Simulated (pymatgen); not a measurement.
# Which structure gives this powder pattern?

A compound of potassium and sulfur in the ratio 2 : 1, with a density of 1.81 g/cm³, gives this powder pattern with X-rays of 0.7887 Å. What is its structure?

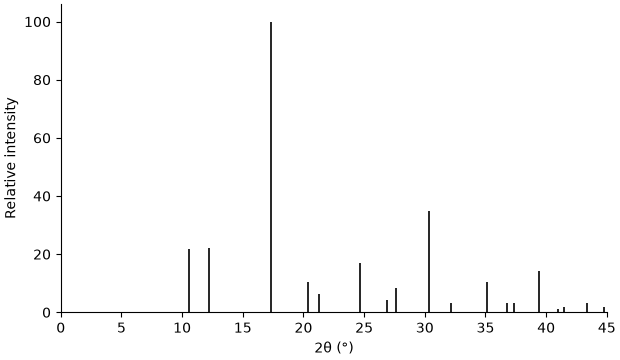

## Solution

1. With X-rays of 0.7887 Å the first seven lines stand at 2θ = 10.61°, 12.25°, 17.36°, 20.39°, 21.30°, 24.65° and 26.90°. Their sin² θ stand to each other as 3, 4, 8, 11, 12, 16 and 19, sums of three squares. Only lines with all indices odd or all even occur, so the lattice is face-centred cubic, with a = 7.391 Å.
2. A formula unit weighs 110.3 g/mol. With the density of 1.81 g/cm³ the cell holds ρa³N_A/M = 4.00 of them, so four.
3. The four sulfur atoms take the points of the face-centred lattice. Eight potassium atoms fit where a cubic cell has eight equal places of high symmetry, at the quarters of its diagonals.

K₂S has the fluorite structure with the places of metal and nonmetal exchanged (antifluorite), space group Fm3̄m, a = 7.391 Å. Each potassium atom has four sulfur neighbours at √3a/4 = 3.20 Å. (The pattern is a simulation.)

The run (pymatgen, X-ray powder pattern, K2S) took 3.1 s on 1 thread of Arm Neoverse N1, shared host.
